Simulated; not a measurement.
# CsReAs4: from a guess to a relaxed structure, part 2 of 4

Aim: relax a trial structure of CsReAs4 and see where it ends.

DFT PBE, scalar-relativistic, plane waves, PAW. The steps go on from the part before.

## (3) A loose first relaxation

Input file input.yaml:

```yaml
crystal:
  lattice:
    - [6.38587014, 0.0, 0.0]
    - [-3.19293507, 5.53032577, 0.0]
    - [0.0, 0.0, 4.89942078]
  atoms:
    - { symbol: Cs, position: [0.66666667, 0.33333333, 0.0] }
    - { symbol: Re, position: [0.0, 0.0, 0.0] }
    - { symbol: As, position: [0.33333333, 0.66666667, 0.0] }
    - { symbol: As, position: [0.65987066, 0.82993533, 0.5] }
    - { symbol: As, position: [0.17006467, 0.82993533, 0.5] }
    - { symbol: As, position: [0.17006467, 0.34012934, 0.5] }
basis:
  ecutwfc: 420
kpoints:
  mp_grid: { grid: [3, 3, 4] }
hamiltonian:
  xc: pbe
scf:
  occupations: { method: gaussian, width: 0.1 }
  lower_state_search: "off"
output:
  forces: true
  stress: true
  eigenvalues: true
relax:
  adjacent_minimum: "off"
  f_tol: 0.04
  max_steps: 70
  cell: { stress_tol: 0.4 }
```

Run with:

```sh
> dft run input.yaml --threads 1 --pin off --max-ram 2560MiB --backend cpu --events-out ev --progress --plain --runs-dir out
```

Standard output:

```text
Warning: RAYON_NUM_THREADS=1 ignored (pool sized by the plan → 1); use --threads N
Engine: dft, aarch64-unknown-linux-gnu
Pseudopotentials: kind: paw
Pseudopotential: Cs, paw, valence charge 9, recommended cutoff 420 eV (normal), Cs.paw
Pseudopotential: Re, paw, valence charge 15, recommended cutoff 420 eV (normal), Re.paw
Pseudopotential: As, paw, valence charge 15, recommended cutoff 420 eV (normal), As.paw
Functional definition: PBE
  parameter kappa = 0.804
  parameter beta = 0.06672455060314922
  exchange = pbe_x(kappa = kappa, mu = beta*pi^2/3)
  correlation = pbe_c(beta = beta)
Crystal: 6 atoms, lattice volume = 173.028 Å³
Basis set: ecut = 420 eV, 3437 PW (Γ), exchange–correlation on 90×90×72 points (8 copies of the dense FFT grid, shifted against one another)
Bands: 51, of which v1, the nominal top of the filled ones, is band 42 counted from 1 (41 counted from 0)
Symmetry: 12 space group operations
Space group: P-6m2 (ITA 187), of the structure as read, at distance tolerance 5.6e-5 Å
k-points: 9 of 36 (time reversal used)
Non-local potential: Cs, projectors of the file, l = 0: 3, l = 1: 2, l = 2: 2, l = 3: 2
Non-local potential: Re, projectors of the file, l = 0: 3, l = 1: 2, l = 2: 2, l = 3: 1
Non-local potential: As, projectors of the file, l = 0: 2, l = 1: 2, l = 2: 3, l = 3: 1
PAW form: soft (Blöchl's): semilocal exchange-correlation on the pseudo side does not see the compensation charge
PAW one-centre angular grid: Cs, 194 points (default); XC on 64 Gauss nodes
PAW one-centre angular grid: Re, 590 points (default); XC on 64 Gauss nodes
PAW one-centre angular grid: As, 590 points (default); XC on 64 Gauss nodes
Initial density: superposition of atomic densities (neutral atoms: chi_scale 0, normalization atom), corrected by the library's trained network
Initial wavefunctions: pseudopotential atomic-orbital guess
Functional: x = pbe(κ = 0.804, μ = 0.2195149727645171), c = pbe(β = 0.06672455060314922)
SCF iter   1: F=—  HF=-35957.711451 eV  |F-HF|=—  |Δ(HF+E_count)|=         —  Δρ=9.18e-3  dr2=2.36e-1  ethr=1.77e-3  ⟨swp⟩=6.8  Hψ=1608  notcnv=0
preconditioner: auto → LDOS  [metal: Δε(μ)=0.069 eV  Ē_g=6.995 eV  σ=0.100 eV  W_gap=0.36  n_scr=44 (ndim 8)  ℏωp=16.5 eV  f_vac=0.029  D(μ)=10.30/eV (n_scr^D=118)  β→1.0]
SCF iter   2: F=—  HF=-35957.712636 eV  |F-HF|=—  |Δ(HF+E_count)|=   1.18e-3  Δρ=8.39e-3  dr2=2.37e-1  ethr=2.81e-4  ⟨swp⟩=2.0  Hψ=933  notcnv=0  defer=7
SCF iter   3: F=—  HF=-35957.692829 eV  |F-HF|=—  |Δ(HF+E_count)|=   1.98e-2  Δρ=3.11e-3  dr2=4.65e-2  ethr=2.81e-4  ⟨swp⟩=1.8  Hψ=461  notcnv=0  defer=7
SCF iter   4: F=—  HF=-35957.690332 eV  |F-HF|=—  |Δ(HF+E_count)|=   2.50e-3  Δρ=9.58e-4  dr2=2.92e-3  ethr=5.53e-5  ⟨swp⟩=1.0  Hψ=440  notcnv=0  defer=7
SCF iter   5: F=—  HF=-35957.690039 eV  |F-HF|=—  |Δ(HF+E_count)|=   2.92e-4  Δρ=1.79e-4  dr2=1.85e-4  ethr=3.48e-6  ⟨swp⟩=1.7  Hψ=450  notcnv=0  defer=7
SCF iter   6: F=—  HF=-35957.690027 eV  |F-HF|=—  |Δ(HF+E_count)|=   1.22e-5  Δρ=8.35e-5  dr2=3.10e-5  ethr=2.21e-7  ⟨swp⟩=2.0  Hψ=722  notcnv=0  defer=7
SCF iter   7: F=—  HF=-35957.689993 eV  |F-HF|=—  |Δ(HF+E_count)|=   3.35e-5  Δρ=2.61e-5  dr2=2.51e-6  ethr=3.69e-8  ⟨swp⟩=2.0  Hψ=655  notcnv=0  defer=2
SCF iter   8: F=-35957.689994 eV  HF=-35957.689994 eV  |F-HF|=1.73e-8  |Δ(HF+E_count)|=   4.68e-7  Δρ=6.17e-6  dr2=8.10e-8  ethr=1.19e-10  ⟨swp⟩=7.8  Hψ=1984  notcnv=0
SCF 1 converged in 8 iterations: F = -35957.689994 eV  dr2 = 8.10e-8
relax step   1: F+E_penalty+E_count = -35957.68999380 eV  Δ(F+E_penalty+E_count) = +0.000e0 eV  max|allowed force component| = 9.452e-1 eV/Å  Δτ_max = 0.0000 Å  P = -9.859 GPa  Ω = 173.028 Å³  (8 SCF iters, dr2 threshold 1.00e-7 eV, accepted)
Crystal: 6 atoms, lattice volume = 156.722 Å³
Basis set: ecut = 420 eV, 3039 PW (Γ), exchange–correlation on 90×90×72 points (8 copies of the dense FFT grid, shifted against one another)
Initial density: handed on by an earlier stage of this run
Initial wavefunctions: those handed on with the density
iter 1 solved again at ethr=2.71e-4 eV; its pass at ethr=3.10e-3 eV (dr2=2.27e-1 eV) is discarded
SCF iter   1: F=—  HF=-35958.984512 eV  |F-HF|=—  |Δ(HF+E_count)|=         —  Δρ=6.51e-3  dr2=2.28e-1  ethr=2.71e-4  ⟨swp⟩=1.0  Hψ=1988  notcnv=0
preconditioner: auto → LDOS  [metal: Δε(μ)=0.086 eV  Ē_g=7.442 eV  σ=0.100 eV  W_gap=0.39  n_scr=44 (ndim 8)  ℏωp=17.3 eV  f_vac=0.019  D(μ)=8.95/eV (n_scr^D=82)  β→1.0]
SCF iter   2: F=—  HF=-35958.966936 eV  |F-HF|=—  |Δ(HF+E_count)|=   1.76e-2  Δρ=2.66e-3  dr2=1.42e-2  ethr=2.71e-4  ⟨swp⟩=1.9  Hψ=489  notcnv=0
SCF iter   3: F=—  HF=-35958.965809 eV  |F-HF|=—  |Δ(HF+E_count)|=   1.13e-3  Δρ=2.32e-3  dr2=1.41e-2  ethr=1.69e-5  ⟨swp⟩=2.0  Hψ=834  notcnv=0
SCF iter   4: F=—  HF=-35958.963744 eV  |F-HF|=—  |Δ(HF+E_count)|=   2.06e-3  Δρ=3.70e-4  dr2=3.55e-4  ethr=1.68e-5  ⟨swp⟩=1.9  Hψ=474  notcnv=0
SCF iter   5: F=—  HF=-35958.963663 eV  |F-HF|=—  |Δ(HF+E_count)|=   8.12e-5  Δρ=1.26e-4  dr2=8.00e-5  ethr=4.22e-7  ⟨swp⟩=2.0  Hψ=574  notcnv=0
SCF iter   6: F=—  HF=-35958.963654 eV  |F-HF|=—  |Δ(HF+E_count)|=   8.34e-6  Δρ=3.20e-5  dr2=1.69e-6  ethr=9.52e-8  ⟨swp⟩=2.0  Hψ=540  notcnv=0
SCF iter   7: F=-35958.963655 eV  HF=-35958.963655 eV  |F-HF|=2.06e-8  |Δ(HF+E_count)|=   3.06e-7  Δρ=1.09e-5  dr2=1.73e-7  ethr=7.14e-10  ⟨swp⟩=6.1  Hψ=1876  notcnv=0
SCF 2 converged in 7 iterations: F = -35958.963655 eV  dr2 = 1.73e-7
relax step   2: F+E_penalty+E_count = -35958.96365451 eV  Δ(F+E_penalty+E_count) = -1.274e0 eV  max|allowed force component| = 1.207e0 eV/Å  Δτ_max = 0.0735 Å  P = -7.432 GPa  Ω = 156.722 Å³  energy of the carried Pulay correction = +2.179e-3 eV  (7 SCF iters, dr2 threshold 6.00e-7 eV, accepted)
Crystal: 6 atoms, lattice volume = 144.750 Å³
Basis set: ecut = 420 eV, 2829 PW (Γ), exchange–correlation on 90×90×72 points (8 copies of the dense FFT grid, shifted against one another)
iter 1 solved again at ethr=4.73e-4 eV; its pass at ethr=3.10e-3 eV (dr2=3.98e-1 eV) is discarded
SCF iter   1: F=—  HF=-35960.052151 eV  |F-HF|=—  |Δ(HF+E_count)|=         —  Δρ=1.04e-2  dr2=4.02e-1  ethr=4.73e-4  ⟨swp⟩=1.0  Hψ=2217  notcnv=0
preconditioner: auto → LDOS  [metal: Δε(μ)=0.027 eV  Ē_g=7.971 eV  σ=0.100 eV  W_gap=0.15  n_scr=44 (ndim 8)  ℏωp=18.0 eV  f_vac=0.017  D(μ)=5.39/eV (n_scr^D=44)  β→1.0]
SCF iter   2: F=—  HF=-35960.024169 eV  |F-HF|=—  |Δ(HF+E_count)|=   2.80e-2  Δρ=2.72e-3  dr2=1.13e-2  ethr=4.73e-4  ⟨swp⟩=2.0  Hψ=536  notcnv=0
SCF iter   3: F=—  HF=-35960.022158 eV  |F-HF|=—  |Δ(HF+E_count)|=   2.01e-3  Δρ=7.96e-4  dr2=1.48e-3  ethr=1.35e-5  ⟨swp⟩=2.0  Hψ=816  notcnv=0
SCF iter   4: F=—  HF=-35960.021777 eV  |F-HF|=—  |Δ(HF+E_count)|=   3.81e-4  Δρ=2.41e-4  dr2=2.70e-4  ethr=1.76e-6  ⟨swp⟩=2.0  Hψ=800  notcnv=0
SCF iter   5: F=—  HF=-35960.021707 eV  |F-HF|=—  |Δ(HF+E_count)|=   6.98e-5  Δρ=7.56e-5  dr2=8.39e-6  ethr=3.21e-7  ⟨swp⟩=2.0  Hψ=794  notcnv=0
SCF iter   6: F=—  HF=-35960.021709 eV  |F-HF|=—  |Δ(HF+E_count)|=   1.82e-6  Δρ=3.94e-5  dr2=5.81e-6  ethr=7.14e-10  ⟨swp⟩=7.2  Hψ=2059  notcnv=0
SCF iter   7: F=-35960.021709 eV  HF=-35960.021709 eV  |F-HF|=3.30e-8  |Δ(HF+E_count)|=   3.67e-7  Δρ=7.50e-6  dr2=1.01e-7  ethr=7.14e-10  ⟨swp⟩=3.2  Hψ=1567  notcnv=0
SCF 3 converged in 7 iterations: F = -35960.021709 eV  dr2 = 1.01e-7
relax step   3: F+E_penalty+E_count = -35960.02170868 eV  Δ(F+E_penalty+E_count) = -1.058e0 eV  max|allowed force component| = 5.358e-1 eV/Å  Δτ_max = 0.1491 Å  P = -2.315 GPa  Ω = 144.750 Å³  energy of the carried Pulay correction = +3.922e-3 eV  (7 SCF iters, dr2 threshold 6.00e-7 eV, accepted)
[... from here on, the SCF cycles and remarks between the steps are left out ...]
relax step   4: F+E_penalty+E_count = -35960.44557706 eV  Δ(F+E_penalty+E_count) = -4.239e-1 eV  max|allowed force component| = 6.965e-1 eV/Å  Δτ_max = 0.0809 Å  P = +2.315 GPa  Ω = 140.118 Å³  energy of the carried Pulay correction = +4.632e-3 eV  (7 SCF iters, dr2 threshold 6.00e-7 eV, accepted)
relax step   5: F+E_penalty+E_count = -35961.04893216 eV  Δ(F+E_penalty+E_count) = -6.034e-1 eV  max|allowed force component| = 8.235e-1 eV/Å  Δτ_max = 0.0185 Å  P = +2.856 GPa  Ω = 140.111 Å³  energy of the carried Pulay correction = +4.633e-3 eV  (7 SCF iters, dr2 threshold 6.00e-7 eV, accepted)
relax step   6: F+E_penalty+E_count = -35961.60600928 eV  Δ(F+E_penalty+E_count) = -5.571e-1 eV  max|allowed force component| = 8.730e-1 eV/Å  Δτ_max = 0.0232 Å  P = +4.235 GPa  Ω = 139.642 Å³  energy of the carried Pulay correction = +4.706e-3 eV  (7 SCF iters, dr2 threshold 6.00e-7 eV, accepted)
relax step   7: F+E_penalty+E_count = -35962.10056615 eV  Δ(F+E_penalty+E_count) = -4.946e-1 eV  max|allowed force component| = 5.489e-2 eV/Å  Δτ_max = 0.1273 Å  P = -1.561 GPa  Ω = 146.791 Å³  energy of the carried Pulay correction = +3.615e-3 eV  (10 SCF iters, dr2 threshold 6.00e-7 eV, accepted)
relax step   8: F+E_penalty+E_count = -35962.26493474 eV  Δ(F+E_penalty+E_count) = -1.644e-1 eV  max|allowed force component| = 6.563e-1 eV/Å  Δτ_max = 0.0463 Å  P = -0.174 GPa  Ω = 144.605 Å³  energy of the carried Pulay correction = +3.943e-3 eV  (7 SCF iters, dr2 threshold 6.00e-7 eV, accepted)
relax step   9: F+E_penalty+E_count = -35962.30370070 eV  Δ(F+E_penalty+E_count) = -3.877e-2 eV  max|allowed force component| = 2.916e-1 eV/Å  Δτ_max = 0.0577 Å  P = +1.275 GPa  Ω = 143.656 Å³  energy of the carried Pulay correction = +4.087e-3 eV  (6 SCF iters, dr2 threshold 6.00e-7 eV, accepted)
relax step  10: F+E_penalty+E_count = -35962.31802787 eV  Δ(F+E_penalty+E_count) = -1.433e-2 eV  max|allowed force component| = 3.766e-2 eV/Å  Δτ_max = 0.0163 Å  P = +0.188 GPa  Ω = 145.108 Å³  energy of the carried Pulay correction = +3.868e-3 eV  (6 SCF iters, dr2 threshold 6.00e-7 eV, accepted)
relax step  11: F+E_penalty+E_count = -35962.32608808 eV  Δ(F+E_penalty+E_count) = -8.060e-3 eV  max|allowed force component| = 4.048e-2 eV/Å  Δτ_max = 0.0000 Å  P = +0.307 GPa  Ω = 145.108 Å³  stress off target by 3.40e-1 GPa  SCF on the basis re-selected at this cell (its energy is not comparable with the rows above)  (6 SCF iters)
relax step  12: F+E_penalty+E_count = -35962.32626965 eV  Δ(F+E_penalty+E_count) = -1.816e-4 eV  max|allowed force component| = 4.437e-3 eV/Å  Δτ_max = 0.0024 Å  P = +0.361 GPa  Ω = 145.108 Å³  (6 SCF iters, dr2 threshold 1.02e-7 eV, accepted)
relax step  13: F+E_penalty+E_count = -35962.32723064 eV  Δ(F+E_penalty+E_count) = -9.610e-4 eV  max|allowed force component| = 3.333e-4 eV/Å  Δτ_max = 0.0025 Å  P = +0.092 GPa  Ω = 145.778 Å³  energy of the carried Pulay correction = -1.169e-4 eV  (6 SCF iters, dr2 threshold 4.10e-7 eV, accepted)
iter 1 solved again at ethr=1.26e-7 eV; its pass at ethr=3.10e-3 eV (dr2=1.06e-4 eV) is discarded
SCF iter   1: F=—  HF=-35962.327325 eV  |F-HF|=—  |Δ(HF+E_count)|=         —  Δρ=8.87e-6  dr2=6.91e-8  ethr=1.26e-7  ⟨swp⟩=3.0  Hψ=2649  notcnv=0
preconditioner: auto → Kerker (q_TF=auto, 2.489 Å⁻¹)  [metal: Δε(μ)=0.096 eV  Ē_g=8.518 eV  σ=0.100 eV  W_gap=0.47  n_scr=32 (ndim 8)  ℏωp=17.9 eV  f_vac=0.000  D(μ)=0.86/eV (n_scr^D=6)]
SCF iter   2: F=—  HF=-35962.327327 eV  |F-HF|=—  |Δ(HF+E_count)|=   2.37e-6  Δρ=4.94e-6  dr2=4.19e-8  ethr=8.23e-11  ⟨swp⟩=2.6  Hψ=867  notcnv=0
SCF iter   3: F=—  HF=-35962.327327 eV  |F-HF|=—  |Δ(HF+E_count)|=   1.64e-7  Δρ=1.31e-6  dr2=1.43e-8  ethr=4.99e-11  ⟨swp⟩=2.0  Hψ=539  notcnv=0
iter 4 did not close the SCF: its close was put off for the readings that it lacked (scf_convergence_deferred on its scf_iter line)
SCF iter   4: F=-35962.327327 eV  HF=-35962.327327 eV  |F-HF|=3.00e-9  |Δ(HF+E_count)|=   9.01e-9  Δρ=1.03e-6  dr2=3.38e-9  ethr=1.70e-11  ⟨swp⟩=2.9  Hψ=782  notcnv=0
iter 5 did not close the SCF: its close was put off for the readings that it lacked (scf_convergence_deferred on its scf_iter line)
SCF iter   5: F=-35962.327327 eV  HF=-35962.327327 eV  |F-HF|=3.35e-10  |Δ(HF+E_count)|=   4.55e-9  Δρ=3.65e-7  dr2=5.55e-10  ethr=4.03e-12  ⟨swp⟩=2.8  Hψ=839  notcnv=0
SCF iter   6: F=-35962.327327 eV  HF=-35962.327327 eV  |F-HF|=8.00e-11  |Δ(HF+E_count)|=  1.46e-11  Δρ=1.53e-7  dr2=1.01e-10  ethr=1.00e-12  ⟨swp⟩=1.1  Hψ=1371  notcnv=0
SCF 14 converged in 6 iterations: F = -35962.327327 eV  dr2 = 1.01e-10
relax step  14: F+E_penalty+E_count = -35962.32732739 eV  Δ(F+E_penalty+E_count) = -9.674e-5 eV  max|allowed force component| = 3.281e-4 eV/Å  Δτ_max = 0.0000 Å  P = +0.092 GPa  Ω = 145.778 Å³  stress off target by 1.25e-1 GPa  SCF on the basis re-selected at this cell (its energy is not comparable with the rows above)  (6 SCF iters)
basis re-selected at this cell: Δ(F+E_penalty+E_count) = -9.674e-5 eV, ΔP = +0.000 GPa vs the last step (what re-selecting the basis moved, of the pressure what is left beyond the Pulay correction that the steps carried, after the strain that the cell walked since its last selection, with what the two solves' SCF thresholds leave and, on support functions, any second-order correction that the steps lacked; it is no measure of the basis error at this ecutwfc). This SCF's stress stands 1.25e-1 GPa from its target on what of the cell is left free (relax.cell.stress_tol is 4.00e-1 GPa) and its largest allowed force component is 3.28e-4 eV/Å (relax.f_tol is 4.00e-2 eV/Å): within both
SCF converged after 6 iterations
Free energy (F): -35962.327327 eV
Harris-Foulkes:  -35962.327327 eV  (|F-HF|=8.00e-11)
Internal energy: -35962.323048 eV  (E = F + TS)
E sigma→0 (E₀):  -35962.325188 eV
Entropy (-TS):   -0.004279 eV (-0.713 meV/atom)
Fermi energy:    10.773752 eV
--- Per-component energies (eV) ---
  E_band       = -1181.828983
  E_kinetic    = 1092.483162
  E_local      = -10267.708995  (includes V_loc(G=0)·N_el)
  E_nonlocal   = -2600.139207
  E_hartree    = 5287.131380
  E_xc         = -893.801032
  E_vxc        = -745.974810  (∫ρ·V_xc dr)
  E_paw        = -21066.050877  (= ΣΔE_a)
  E_vpaw       = 765.248507  (= ΣTr[D̂ρ^β])
  E_aug_tail   = -0.000051  (compensation charges beyond the density's cutoff)
  E_ewald      = -7514.237430
  E_smearing   = -0.004279  (= −TS)
  E_closure    = 0.000000  (closes the sum)
  Σ components = -35962.327327   (vs F -35962.327327, Δ=0.00e0)
--- Forces (eV/Å), atoms counted from 1 ---
  atom   1  Cs     0.00000000    -0.00000000     0.00000000
  atom   2  Re     0.00000000    -0.00000000     0.00000000
  atom   3  As     0.00000000    -0.00000000     0.00000000
  atom   4  As    -0.00028418    -0.00016407     0.00000000
  atom   5  As     0.00028418    -0.00016407     0.00000000
  atom   6  As     0.00000000     0.00032814     0.00000000
  max |Σ_I F_I| component: 2.48e-17 eV/Å
--- Stress (GPa, compression-positive) ---
        0.124683       0.000000       0.000000
        0.000000       0.124683       0.000000
        0.000000       0.000000       0.026802
  P = ⅓ Tr σ = 0.0921 GPa (0.921 kbar)
--- Band table (eV; the first three rows and the last of 9) ---
  k-point 0: bands = ["-69.3178", "-31.2365", "-31.2277", "-31.2277", "-25.4258", "-25.4029", "-25.4029", "-25.3522", "-25.3522", "-24.8637", "-24.8637", "-24.8624", "-24.8614", "-24.8599", "-24.8599", "-24.8593", "-24.8554", "-24.8554", "-24.8525", "-24.8525", "-24.8517", "-24.8509", "-24.8509", "-24.8459", "-11.7852", "-3.0203", "-0.2892", "-0.2892", "0.3366", "1.2725", "1.2725", "3.0590", "6.7928", "6.7928", "6.9335", "8.1961", "8.1961", "8.5921", "8.5921", "9.8123", "10.0225", "10.7534", "12.1694", "12.1694", "13.2720", "13.4151", "13.4151", "13.9164", "14.3402", "14.3402", "14.4662"]
  k-point 1: bands = ["-69.3165", "-31.2834", "-31.2234", "-31.2234", "-25.4201", "-25.4040", "-25.4040", "-25.3524", "-25.3524", "-24.8665", "-24.8635", "-24.8635", "-24.8579", "-24.8569", "-24.8561", "-24.8561", "-24.8546", "-24.8546", "-24.8536", "-24.8536", "-24.8531", "-24.8498", "-24.8498", "-24.8458", "-11.5378", "-2.2512", "0.1250", "0.1250", "0.7987", "1.3467", "1.5779", "1.5779", "5.5462", "6.0967", "6.0967", "7.7182", "8.5529", "8.5529", "8.6904", "8.6904", "10.4256", "10.4256", "10.9682", "11.2534", "12.2223", "12.2223", "12.5843", "14.9453", "15.2417", "15.2417", "15.8196"]
  k-point 2: bands = ["-69.3153", "-31.3300", "-31.2192", "-31.2192", "-25.4144", "-25.4051", "-25.4051", "-25.3526", "-25.3526", "-24.8711", "-24.8612", "-24.8612", "-24.8566", "-24.8563", "-24.8563", "-24.8551", "-24.8551", "-24.8545", "-24.8532", "-24.8532", "-24.8516", "-24.8470", "-24.8470", "-24.8457", "-11.2625", "-0.6220", "-0.0056", "0.1919", "0.6421", "0.6421", "1.9320", "1.9320", "4.9775", "5.7677", "5.7677", "6.0661", "6.9397", "6.9397", "9.8430", "9.8430", "9.9770", "9.9770", "11.6394", "11.6691", "11.6691", "11.9134", "12.6588", "14.5176", "14.5176", "15.5292", "15.5292"]
  k-point 8: bands = ["-69.3153", "-31.3299", "-31.2192", "-31.2191", "-25.4144", "-25.4051", "-25.4051", "-25.3526", "-25.3526", "-24.8689", "-24.8635", "-24.8615", "-24.8583", "-24.8565", "-24.8550", "-24.8548", "-24.8545", "-24.8543", "-24.8525", "-24.8521", "-24.8510", "-24.8479", "-24.8476", "-24.8469", "-11.2621", "-0.2024", "-0.0696", "-0.0097", "0.2358", "0.7017", "1.8654", "1.9929", "5.0004", "5.0579", "5.7918", "7.5158", "7.6310", "8.0059", "9.3398", "9.5747", "9.6326", "9.6806", "10.4863", "10.8496", "11.3718", "11.6884", "12.4822", "13.8428", "14.3237", "15.1176", "15.1502"]
--- Relaxed structure (12 steps of the walk, 12 accepted, 2 SCFs on fresh bases) ---
  F+E_penalty+E_count = -35962.32732739 eV   max|allowed force component| = 3.281e-4 eV/Å   (the final SCF, on the basis selected at the relaxed cell)
  cell:  # Å, volume = 145.7779 Å³
    - [7.088478434774369, 2.942800306965075e-34, 0.0]
    - [-3.5442392173871844, 6.138802398692758, 0.0]
    - [0.0, 0.0, 3.3500793471970876]
  atoms:
    - { symbol: Cs, position: [0.6666666666666666, 0.3333333333333333, 0.0] }
    - { symbol: Re, position: [-6.014613458402066e-19, -1.882048416678795e-18, 0.0] }
    - { symbol: As, position: [0.33333333333333337, 0.6666666666666666, 0.0] }
    - { symbol: As, position: [0.6841959147911226, 0.8420979573955611, 0.5] }
    - { symbol: As, position: [0.15790204260443863, 0.8420979573955611, 0.5] }
    - { symbol: As, position: [0.15790204260443874, 0.3158040852088775, 0.5] }
```

Run time: 97 s. Hardware: 1 thread of Arm Neoverse V2, shared host; peak memory 0.43 GiB.

Relaxation path:

```
step  energy from step 1 (eV/cell)  largest force component (eV/Å)  pressure (GPa)  volume (Å³)
   1                        0.0000                          0.9452           -9.86       173.03
   2                       -1.2737                          1.2067           -7.43       156.72
   3                       -2.3317                          0.5358           -2.31       144.75
   4                       -2.7556                          0.6965            2.32       140.12
   5                       -3.3589                          0.8235            2.86       140.11
   6                       -3.9160                          0.8730            4.24       139.64
   7                       -4.4106                          0.0549           -1.56       146.79
   8                       -4.5749                          0.6563           -0.17       144.61
   9                       -4.6137                          0.2916            1.27       143.66
  10                       -4.6280                          0.0377            0.19       145.11
  11                       -4.6361                          0.0405            0.31       145.11
  12                       -4.6363                          0.0044            0.36       145.11
  13                       -4.6372                          0.0003            0.09       145.78
  14                       -4.6373                          0.0003            0.09       145.78
```

Step 1 is the start. Steps 11, 14 each repeat the geometry before them on a plane-wave basis chosen anew, so the energy can jump there without any move.

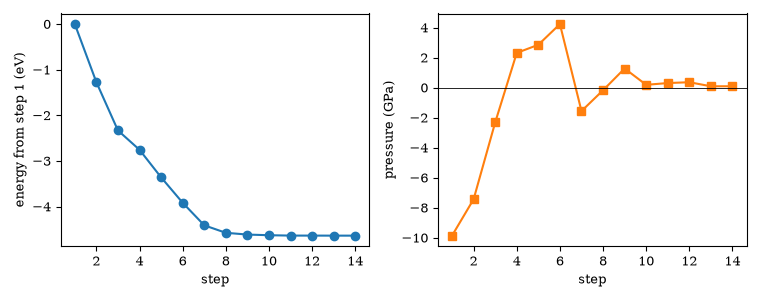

Energy and pressure along the relaxation.

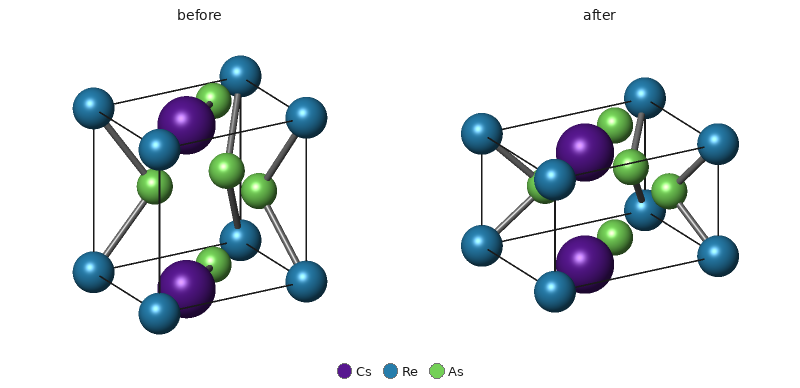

Before and after, at one scale.

|  | before | after | change |
| --- | --- | --- | --- |
| a (Å) | 6.386 | 7.088 | +11.0 % |
| b (Å) | 6.386 | 7.088 | +11.0 % |
| c (Å) | 4.899 | 3.350 | -31.6 % |
| volume (Å³/atom) | 28.84 | 24.30 | -15.7 % |
| shortest distance (Å) | 3.043 | 2.562 | -15.8 % |
| space group (0.01 Å) | P-6m2 | P-6m2 | same |

Forces and stress were held to the start's 12 operations: a distortion of lower symmetry was not tested.

(Continued in part 3 of 4.)
